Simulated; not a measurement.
# ZnS (F-43m): modes against uniaxial strain along [001], part 2 of 3

Wanted: the shifts of the zone-centre modes of ZnS (F-43m) with strain.

DFT PBE, scalar-relativistic, plane waves, PAW; PAW set soft_1.

So far. Step 3 (Tight relaxation): The forces vanish by symmetry and the pressure is 0.000 GPa, within the tolerances set. The cell now holds 20.16 Å³/atom.

The database entry behind the starting cell differs from later determinations by our own check (about 0.1 % short), so it need not match the best structure at ambient conditions.

### 4. Modes at rest

The modes at rest are the reference of the series, and the response to a field gives the dielectric tensor and the Born charges.

Input file input.yaml:

```yaml
crystal:
  lattice:
    - [0.0, 2.7218308553, 2.7218308553]
    - [2.7218308553, 0.0, 2.7218308553]
    - [2.7218308553, 2.7218308553, 0.0]
  atoms:
    - { symbol: S, position: [0.0, 0.0, 0.0] }
    - { symbol: Zn, position: [0.75, 0.75, 0.75] }
kpoints:
  mp_grid: { grid: [12, 12, 12] }
hamiltonian:
  xc: pbe
  pseudopotentials: { kind: paw, paw: { folder: soft_1 } }
scf:
  occupations: { method: fixed }
output:
  eigenvalues: true
phonons:
  method: dfpt
  dielectric: true
  rigid_motions: translations
```

Launch:

```sh
> dft run input.yaml --threads 4 --pin off --max-ram 10240MiB --backend cpu --events-out ev --progress --plain --runs-dir out
```

Numbers of over 12 decimals in the logs are rounded to 6 here.

The program printed:

```text
[...]
Crystal: 2 atoms, lattice volume = 40.329 Å³
Basis set: ecut = 420 eV, 749 PW (Γ), exchange–correlation on 54×54×54 points (8 copies of the dense FFT grid, shifted against one another)
Bands: 13, of which v1, the nominal top of the filled ones, is band 9 counted from 1 (8 counted from 0)
Symmetry: 24 space group operations
k-points: 280 of 1728 (irreducible under 4 space group operations, time reversal used)
[...]
SCF iter   1: F=—  HF=-4222.829569 eV  |F-HF|=—  |Δ(HF+E_count)|=         —  Δρ=4.12e-2  dr2=4.13e-1  ethr=3.10e-3  ⟨swp⟩=5.1  Hψ=21702  notcnv=0  defer=533
[...]
SCF iter   9: F=-4222.736156 eV  HF=-4222.736156 eV  |F-HF|=4.09e-11  |Δ(HF+E_count)|=  1.26e-10  Δρ=3.05e-7  dr2=1.62e-11  ethr=1.00e-12  ⟨swp⟩=9.1  Hψ=27350  notcnv=0
SCF 1 converged in 9 iterations: F = -4222.736156 eV  dr2 = 1.62e-11
[...]
NSCF: frozen V_eff on 1 k-points
DFPT response loops at Γ: preconditioner auto → none (the input reference at scf.mixing.eps_inf says where Resta's filter doesn't serve); β = 0.50; Broyden in place of MSR1
── the response to a field inside a basis, on 12×12×12 k-points: an SCF that follows is theirs, and a resumed run solves both again ──
Bands: 10, of which v1, the nominal top of the filled ones, is band 9 counted from 1 (8 counted from 0)
k-points: 182 of 1728 (irreducible under 6 space group operations, time reversal used)
[...]
Eigensolver: Dense (182 Hₖ)
SCF iter   1: F=—  HF=-4222.736507 eV  |F-HF|=—  |Δ(HF+E_count)|=         —  Δρ=3.53e-4  dr2=1.83e-5  ethr=1.00e-1
[...]
SCF iter   4: F=-4222.736502 eV  HF=-4222.736502 eV  |F-HF|=1.80e-8  |Δ(HF+E_count)|=   1.57e-5  Δρ=1.67e-5  dr2=5.74e-8  ethr=1.02e-7
SCF 1 converged in 4 iterations: F = -4222.736502 eV  dr2 = 5.74e-8
[...]
SCF converged after 9 iterations
Free energy (F): -4222.736156 eV
[...]
Internal energy: -4222.736156 eV  (E = F + TS)
E sigma→0 (E₀):  -4222.736156 eV
Fermi energy:    5.489457 eV
[...]
--- Band table (eV; the first three rows and the last of 280) ---
  k-point 0: bands = [... 5 lower, -0.2908, 5.4895, 5.4895, 5.4895, 7.5005, 11.8735, 11.8735, 11.8735]
  k-point 1: bands = [... 5 lower, -0.2918, 4.9065, 5.4234, 5.4234, 7.9693, 11.7937, 11.9908, 11.9908]
  k-point 2: bands = [... 5 lower, -0.2926, 3.8315, 5.2528, 5.2528, 8.6176, 11.8292, 12.2621, 12.2621]
  k-point 279: bands = [... 5 lower, 0.0878, 1.0030, 2.8453, 2.8605, 11.1864, 11.4080, 13.2933, 13.6945]
--- Phonons (Γ-DFPT): 2 representative perturbations + reference, on 280 of 1728 k-points (Σ response iterations 6) ---
  k mesh reduced under 4 symmetry operations, with k and −k counted as one. Each operation leaves every solved perturbation unchanged. A smaller set is not considered because the run solves the response to a homogeneous field
  ASR residual: 2.456e-4 → 0.000e0 eV/Å²; symmetrization residual: 5.238e-6 eV/Å²
  ASR residual per site (eV/Å²): 3.98e-5 2.46e-4
  Γ frequencies (cm⁻¹): 0.00 0.00 0.00 260.14 260.14 260.14
  ε∞ (high-frequency dielectric tensor):
        5.935830     0.000000     0.000000
        0.000000     5.935830     0.000000
        0.000000     0.000000     5.935830
  ε⁰ (static dielectric tensor: ions relaxed, cell fixed):
        9.347280    -0.000000     0.000000
       -0.000000     9.347280     0.000000
        0.000000     0.000000     9.347280
  ε⁰ − ε∞ (ionic part):
        3.411450    -0.000000    -0.000000
       -0.000000     3.411450     0.000000
       -0.000000     0.000000     3.411450
  softest optical mode at Γ: 260.14 cm⁻¹; the repairs (sum rule, projections) moved no ω² at Γ by more than (1.13 cm⁻¹)²
  Born effective charges Z* (e; rows j = field, columns β = displacement):
    site 0:
        -2.01751    0.00000    0.00000
         0.00000   -2.01751   -0.00000
         0.00000   -0.00000   -2.01751
    site 1:
         2.01751   -0.00000   -0.00000
        -0.00000    2.01751    0.00000
        -0.00000    0.00000    2.01751
  Z* charge neutrality: 4.023e-4 e pre-enforcement
  solved inside a basis spanned on kpoints, on 12×12×12 k-points, its susceptibility summed on 16×16×16: ε∞ is read to err by 1.5e-2, Z* by 1.3e-2 e (field_mesh: kpoints solves on kpoints); Z* is corrected for what the basis lacks
  optical modes at Γ without the LO–TO term, one row a degenerate level:
      ω (cm⁻¹)  modes    IR ((D/Å)²/amu)
        260.14      3            13.0961
  optical modes at Γ + LO–TO along q̂ = [1.0000, 0.0000, 0.0000]:
      ω (cm⁻¹)  modes    IR ((D/Å)²/amu)
        260.14      2             8.7307
        326.45      1             4.3654
  optical modes at Γ + LO–TO along q̂ = [0.0000, 1.0000, 0.0000]:
      ω (cm⁻¹)  modes    IR ((D/Å)²/amu)
        260.14      2             8.7307
        326.45      1             4.3654
  optical modes at Γ + LO–TO along q̂ = [0.0000, 0.0000, 1.0000]:
      ω (cm⁻¹)  modes    IR ((D/Å)²/amu)
        260.14      2             8.7307
        326.45      1             4.3654
```

Elapsed: 34 s, on 4 threads of Intel Xeon Platinum 8259CL at 2.50GHz (Skylake/Cascade Lake), shared host; peak memory 0.84 GiB; 2.1 min of CPU time.

The column dr2 measures how far the density is from self-consistency, as an energy; F and HF (Harris–Foulkes) agree once it is small.

Numbers from this step:

| Item | Value |
| --- | --- |
| sum-rule residual before enforcement | 2.46e-4 eV/Å² |
| miss of the charge sum rule | 4.02e-4 e |
| estimated error of the dielectric tensor | 0.01519 |
| estimated error of the Born charges | 0.01263 e |
| point group | -43m |
| highest optical mode at the zone centre (no LO-TO term) | 260.1 cm⁻¹ |
| lowest optical zone-centre mode | 260.1 cm⁻¹ |
| mean high-frequency dielectric constant | 5.936 |
| largest Born charge (third of the trace) | -2.018 e |
| mean static dielectric constant | 9.347 |
| top of the zone-centre spectrum with the field | 326.4 cm⁻¹ |

Without the LO-TO term. Patterns of degenerate modes are one choice out of their space. Modes at Γ, with each element's share of the kinetic energy:

```csv
mode,frequency (cm⁻¹),symmetry,S %,Zn %
1,0.0,acoustic,33,67
2,0.0,acoustic,33,67
3,0.0,acoustic,33,67
4,260.1,T2,67,33
5,260.1,T2,67,33
6,260.1,T2,67,33
```

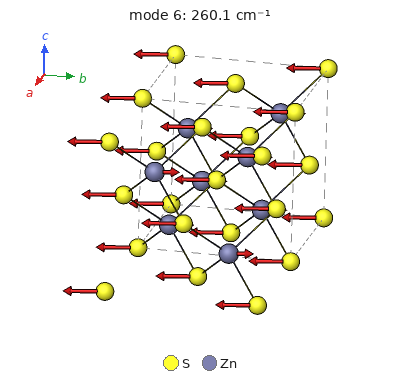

Displacement patterns of mode 6 at Γ; arrows are exaggerated. Bonds to atoms that aren't drawn are left out. 2×1×1 conventional cells are drawn. Some periodic images of atoms are drawn too.

Optical modes at the zone centre, without and with the macroscopic field of the longitudinal modes; each column is sorted by frequency, so a row need not hold one and the same mode. Modes with and without the field, by row:

```csv
rank among optical modes,no field (cm⁻¹),"q along (1, 0, 0) (cm⁻¹)"
1,260.1,260.1
2,260.1,260.1
3,260.1,326.4
```

Born charge (rows field, columns displacement) (e), principal values of the symmetric part by kind of site:

```csv
atom,atoms with these values,low,middle,high,mean
S1,1,-2.02,-2.02,-2.02,-2.02
Zn2,1,2.02,2.02,2.02,2.02
```

In full for S1:

```
-2.02  0.00  0.00
 0.00 -2.02  0.00
 0.00  0.00 -2.02
```

High-frequency dielectric tensor:

```
5.94 0.00 0.00
0.00 5.94 0.00
0.00 0.00 5.94
```

Static dielectric tensor (ions relaxed, fixed cell):

```
9.35 0.00 0.00
0.00 9.35 0.00
0.00 0.00 9.35
```

Transverse modes. Lines of the infrared spectrum (strongest = 100):

```csv
position (cm⁻¹),label,relative intensity
260,T2,100
```

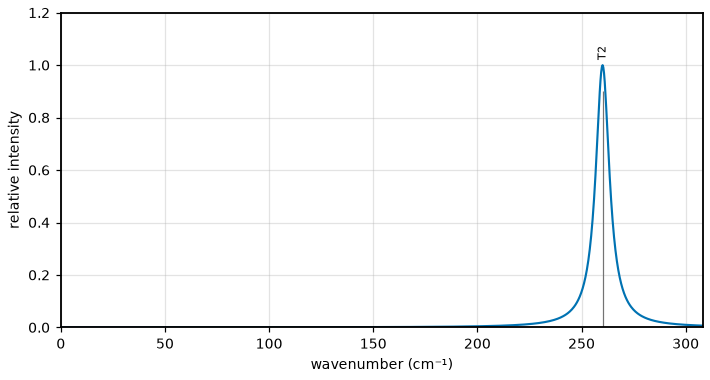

The infrared spectrum, broadened with Lorentzians of width 8 cm⁻¹; bars mark the lines.

Before it was imposed, the acoustic sum rule was missed by 2.5e-4 eV/Å² and the charge sum rule by 4.0e-4 e. Small misses are needed for a sound result but don't prove that mesh and cutoff are converged. The lowest optical mode is real, 260 cm⁻¹.

### 5. Relaxation of a member: uniaxial strain of +4 % along [001]

The cell takes a uniaxial strain of +4 % along [001]. The strained length and the angles are held, while the rest of the cell and the atoms relax.

input.yaml, the sections that differ from step 4:

```yaml
crystal:
  lattice:
    - [0.0, 2.6928724809, 2.8307040897]
    - [2.6928724809, 0.0, 2.8307040897]
    - [2.6928724809, 2.6928724809, 0.0]
  atoms:
    - { symbol: S, position: [0.0, 0.0, 0.0] }
    - { symbol: Zn, position: [0.75, 0.75, 0.75] }
  conventional_axes: [[-1, 1, 1], [1, -1, 1], [1, 1, -1]]
output:
  forces: true
  stress: true
  eigenvalues: true
relax:
  adjacent_minimum: "off"
  f_tol: 0.001
  max_steps: 60
  cell: { stress_tol: 0.01, fix: [c, angles] }
# kpoints, hamiltonian, scf: as in step 4
# phonons: removed
```

The program printed:

```text
[...]
Crystal: 2 atoms, lattice volume = 41.054 Å³
Basis set: ecut = 420 eV, 805 PW (Γ), exchange–correlation on 54×54×54 points (8 copies of the dense FFT grid, shifted against one another)
Bands: 13, of which v1, the nominal top of the filled ones, is band 9 counted from 1 (8 counted from 0)
Symmetry: 8 space group operations
[...]
k-points: 163 of 1728 (time reversal used)
[...]
k-point 162: bands = [... 5 lower, -0.2519, 0.7190, 3.4350, 3.4350, 9.0139, 9.7488, 15.6794, 17.1305]
--- Relaxed structure (3 steps of the walk, 3 accepted, 1 SCFs on fresh bases) ---
[...]
cell:  # Å, volume = 40.7737 Å³
    - [0, 2.683661, 2.8307040897]
    - [2.683661, 0, 2.8307040897]
    - [2.683661, 2.683661, 0]
  atoms:
    - { symbol: S, position: [0, 0, 0] }
    - { symbol: Zn, position: [0.750000, 0.750000, 0.750000] }
[key lines of the parts left out:]
SCF converged after 7 iterations
Free energy (F): -4222.724477 eV
Fermi energy:    5.415799 eV
P = ⅓ Tr σ = -0.8053 GPa (-8.053 kbar)
```

Run time: 14 s. Hardware: 4 threads; peak memory 0.47 GiB.

Step by step:

```csv
step,energy less that of the first step (eV),largest force component (eV/Å),pressure (GPa),volume (Å³)
1,0.0000,0.0000,-1.24,41.05
2,-0.0004,0.0000,-0.98,40.89
3,-0.0006,0.0000,-0.81,40.77
4*,-0.0004,0.0000,-0.81,40.77
```

Relaxation steps marked * repeat the geometry before them on a plane-wave basis chosen anew for their cell, so energy and pressure can jump there.

The run keeps the 8 symmetry operations that it works with, so distortions that break them were not tested.

```csv
"conventional cell, symmetrised",before,after,change
a (Å),3.808,3.795,-0.3 %
b (Å),3.808,3.795,-0.3 %
c (Å),5.661,5.661,+0.0 %
volume (Å³/atom),20.53,20.39,-0.7 %
```

Final coordinates:

```xyz
2
Lattice="0.0000 2.6837 2.8307 2.6837 0.0000 2.8307 2.6837 2.6837 0.0000" Properties=species:S:1:pos:R:3 pbc="T T T"
S     0.0000    0.0000    0.0000
Zn    4.0255    4.0255    4.2461
```

Numbers from this step:

```yaml
pressure: -0.8053 GPa
gap_on_the_k_mesh: 1.886 eV
volume_per_atom: 20.39 Å³
```

The forces vanish by symmetry.

The cell shrank by 0.7 % in volume.

### 6. Zone-centre modes of the member: uniaxial strain of +4 % along [001]

The zone-centre modes follow for uniaxial strain of +4 % along [001], with the response to a field.

input.yaml, the sections that differ from step 5:

```yaml
crystal:
  lattice:
    - [0.0, 2.6836606295, 2.8307040897]
    - [2.6836606295, 0.0, 2.8307040897]
    - [2.6836606295, 2.6836606295, 0.0]
  atoms:
    - { symbol: S, position: [0.0, 0.0, 0.0] }
    - { symbol: Zn, position: [0.75, 0.75, 0.75] }
output:
  eigenvalues: true
phonons:
  method: dfpt
  dielectric: true
  rigid_motions: translations
# kpoints, hamiltonian, scf: as in step 5
# relax: removed
```

The program printed:

```text
[...]
Crystal: 2 atoms, lattice volume = 40.774 Å³
Basis set: ecut = 420 eV, 789 PW (Γ), exchange–correlation on 54×54×54 points (8 copies of the dense FFT grid, shifted against one another)
Bands: 13, of which v1, the nominal top of the filled ones, is band 9 counted from 1 (8 counted from 0)
Symmetry: 8 space group operations
k-points: 868 of 1728 (irreducible under 1 space group operation, time reversal used)
[...]
SCF iter   1: F=—  HF=-4222.818272 eV  |F-HF|=—  |Δ(HF+E_count)|=         —  Δρ=4.12e-2  dr2=4.15e-1  ethr=3.10e-3  ⟨swp⟩=5.1  Hψ=67363  notcnv=0  defer=1692
[...]
SCF iter   9: F=-4222.724477 eV  HF=-4222.724477 eV  |F-HF|=4.55e-11  |Δ(HF+E_count)|=  1.25e-10  Δρ=3.21e-7  dr2=1.78e-11  ethr=1.00e-12  ⟨swp⟩=9.2  Hψ=85134  notcnv=0
SCF 1 converged in 9 iterations: F = -4222.724477 eV  dr2 = 1.78e-11
[...]
Bands: 10, of which v1, the nominal top of the filled ones, is band 9 counted from 1 (8 counted from 0)
k-points: 468 of 1728 (irreducible under 2 space group operations, time reversal used)
[...]
Eigensolver: Dense (468 Hₖ)
SCF iter   1: F=—  HF=-4222.724920 eV  |F-HF|=—  |Δ(HF+E_count)|=         —  Δρ=3.49e-4  dr2=1.82e-5  ethr=1.00e-1
[...]
SCF iter   4: F=-4222.724915 eV  HF=-4222.724915 eV  |F-HF|=1.82e-8  |Δ(HF+E_count)|=   1.54e-5  Δρ=1.66e-5  dr2=5.76e-8  ethr=1.01e-7
SCF 1 converged in 4 iterations: F = -4222.724915 eV  dr2 = 5.76e-8
[...]
SCF converged after 9 iterations
Free energy (F): -4222.724477 eV
[...]
Internal energy: -4222.724477 eV  (E = F + TS)
E sigma→0 (E₀):  -4222.724477 eV
Fermi energy:    5.415797 eV
[...]
--- Band table (eV; the first three rows and the last of 868) ---
  k-point 0: bands = [... 5 lower, -0.3976, 5.2122, 5.4158, 5.4158, 7.3018, 11.7605, 11.7605, 11.7611]
  k-point 1: bands = [... 5 lower, -0.3991, 4.7514, 5.2246, 5.3577, 7.7741, 11.6496, 11.8818, 11.8911]
  k-point 2: bands = [... 5 lower, -0.4021, 3.6994, 5.0309, 5.2073, 8.4268, 11.6316, 12.1560, 12.1769]
  k-point 867: bands = [... 5 lower, -0.2136, 0.2851, 4.3868, 4.6786, 8.5473, 12.1021, 12.4980, 14.0968]
[...]
k mesh reduced under 1 symmetry operation, with k and −k counted as one. Each operation leaves every solved perturbation unchanged. A smaller set is not considered because the run solves the response to a homogeneous field
  ASR residual: 2.613e-4 → 0.000e0 eV/Å²; symmetrization residual: 8.086e-6 eV/Å²
  ASR residual per site (eV/Å²): 6.76e-5 2.61e-4
  Γ frequencies (cm⁻¹): 0.00 0.00 0.00 252.30 252.30 257.28
  ε∞ (high-frequency dielectric tensor):
        5.898398    -0.000000    -0.000000
       -0.000000     5.898398    -0.000000
       -0.000000    -0.000000     6.110605
  ε⁰ (static dielectric tensor: ions relaxed, cell fixed):
        9.389502    -0.000000    -0.000000
       -0.000000     9.389502     0.000000
       -0.000000     0.000000     9.966699
  ε⁰ − ε∞ (ionic part):
        3.491104    -0.000000    -0.000000
       -0.000000     3.491104     0.000000
       -0.000000     0.000000     3.856093
[...]
Born effective charges Z* (e; rows j = field, columns β = displacement):
    site 0:
        -1.99024    0.00000    0.00000
         0.00000   -1.99024   -0.00000
         0.00000    0.00000   -2.13300
    site 1:
         1.99024   -0.00000   -0.00000
        -0.00000    1.99024    0.00000
        -0.00000   -0.00000    2.13300
  Z* charge neutrality: 1.021e-3 e pre-enforcement
[...]
optical modes at Γ without the LO–TO term, one row a degenerate level:
      ω (cm⁻¹)  modes    IR ((D/Å)²/amu)
        252.30      2             8.4964
        257.28      1             4.8795
  optical modes at Γ + LO–TO along q̂ = [1.0000, 0.0000, 0.0000]:
      ω (cm⁻¹)  modes    IR ((D/Å)²/amu)
        252.30      1             4.2482
        257.28      1             4.8795
        318.32      1             4.2482
  optical modes at Γ + LO–TO along q̂ = [0.0000, 1.0000, 0.0000]:
      ω (cm⁻¹)  modes    IR ((D/Å)²/amu)
        252.30      1             4.2482
        257.28      1             4.8795
        318.32      1             4.2482
  optical modes at Γ + LO–TO along q̂ = [0.0000, 0.0000, 1.0000]:
      ω (cm⁻¹)  modes    IR ((D/Å)²/amu)
        252.30      2             8.4964
        328.58      1             4.8795
```

The job ended after 2.2 min (4 threads; peak memory 1.9 GiB).

This step gave:

- sum-rule residual before enforcement: 2.61e-4 eV/Å²
- miss of the charge sum rule: 0.001021 e
- estimated error of the dielectric tensor: 0.01565
- estimated error of the Born charges: 0.01326 e
- point group: -42m
- highest optical mode at the zone centre (no LO-TO term): 257.3 cm⁻¹
- lowest optical zone-centre mode: 252.3 cm⁻¹
- mean high-frequency dielectric constant: 5.969
- largest Born charge (third of the trace): -2.038 e
- mean static dielectric constant: 9.582
- top of the zone-centre spectrum with the field: 328.6 cm⁻¹

Without the LO-TO term. Patterns of degenerate modes are one choice out of their space. The modes at Γ (shares of kinetic energy by element, %):

```csv
mode,frequency (cm⁻¹),symmetry,S %,Zn %
1,0.0,acoustic,33,67
2,0.0,acoustic,33,67
3,0.0,acoustic,33,67
4,252.3,E,67,33
5,252.3,E,67,33
6,257.3,B2,67,33
```

Transverse modes. Infrared lines, with heights relative to the strongest:

```csv
position (cm⁻¹),label,relative intensity
252,E,100
257,B2,57
```

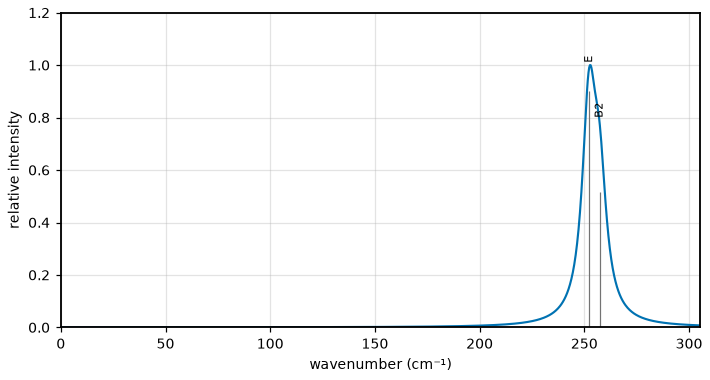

The infrared spectrum, broadened with Lorentzians of width 8 cm⁻¹; bars mark the lines.

Without the LO-TO term the lowest optical mode is real, 252 cm⁻¹, and the highest lies at 257.3 cm⁻¹.

### 7. Relaxation of a member: uniaxial strain of -4 % along [001]

The cell takes a uniaxial strain of -4 % along [001]. The strained length and the angles are held, while the rest of the cell and the atoms relax.

input.yaml, the sections that differ from step 6:

```yaml
crystal:
  lattice:
    - [0.0, 2.752482122, 2.612957621]
    - [2.752482122, 0.0, 2.612957621]
    - [2.752482122, 2.752482122, 0.0]
  atoms:
    - { symbol: S, position: [0.0, 0.0, 0.0] }
    - { symbol: Zn, position: [0.75, 0.75, 0.75] }
  conventional_axes: [[-1, 1, 1], [1, -1, 1], [1, 1, -1]]
output:
  forces: true
  stress: true
  eigenvalues: true
relax:
  adjacent_minimum: "off"
  f_tol: 0.001
  max_steps: 60
  cell: { stress_tol: 0.01, fix: [c, angles] }
# kpoints, hamiltonian, scf: as in step 6
# phonons: removed
```

The program printed:

```text
[...]
Crystal: 2 atoms, lattice volume = 39.592 Å³
Basis set: ecut = 420 eV, 789 PW (Γ), exchange–correlation on 54×54×54 points (8 copies of the dense FFT grid, shifted against one another)
Bands: 13, of which v1, the nominal top of the filled ones, is band 9 counted from 1 (8 counted from 0)
Symmetry: 8 space group operations
[...]
k-points: 163 of 1728 (time reversal used)
[...]
k-point 162: bands = [... 5 lower, 0.0873, 1.3344, 3.2616, 3.2616, 8.8877, 9.3356, 16.8941, 17.4125]
--- Relaxed structure (3 steps of the walk, 3 accepted, 1 SCFs on fresh bases) ---
[...]
cell:  # Å, volume = 39.8981 Å³
    - [0, 2.763090, 2.612957621]
    - [2.763090, 0, 2.612957621]
    - [2.763090, 2.763090, 0]
  atoms:
    - { symbol: S, position: [0, 0, 0] }
    - { symbol: Zn, position: [0.750000, 0.750000, 0.750000] }
[key lines of the parts left out:]
SCF converged after 8 iterations
Free energy (F): -4222.725294 eV
Fermi energy:    5.737911 eV
P = ⅓ Tr σ = 0.6873 GPa (6.873 kbar)
```

Wall time 15 s (4 threads); peak memory 0.46 GiB; 55 s of CPU time.

The steps of the relaxation:

```csv
step,energy less that of the first step (eV),largest force component (eV/Å),pressure (GPa),volume (Å³)
1,0.0000,0.0000,1.27,39.59
2,-0.0004,0.0000,0.94,39.76
3,-0.0005,0.0000,0.69,39.90
4*,-0.0006,0.0000,0.69,39.90
```

Relaxation steps marked * repeat the geometry before them on a plane-wave basis chosen anew for their cell, so energy and pressure can jump there.

Forces are held to the 8 operations that the run works with; a distortion that breaks them can't arise in this run.

```csv
"conventional cell, symmetrised",before,after,change
a (Å),3.893,3.908,+0.4 %
b (Å),3.893,3.908,+0.4 %
c (Å),5.226,5.226,-0.0 %
volume (Å³/atom),19.80,19.95,+0.8 %
```

The relaxed structure:

```xyz
2
Lattice="0.0000 2.7631 2.6130 2.7631 0.0000 2.6130 2.7631 2.7631 0.0000" Properties=species:S:1:pos:R:3 pbc="T T T"
S     0.0000    0.0000    0.0000
Zn    4.1446    4.1446    3.9194
```

Numbers from this step:

| Item | Value |
| --- | --- |
| pressure | 0.6873 GPa |
| gap on the k-mesh | 1.932 eV |
| volume per atom | 19.95 Å³ |

The forces vanish by symmetry.

[end of part 2 of 3]

[Logs are printed without paths, hosts, clocks, repeated set-up lines and the standing remarks that a program may print on its own settings, such as how far it seeks lower states.]

[Hosts, paths, dates, database ids (printed as entryN), source tags and the programs' standing remarks are cut or masked in the printed files.]
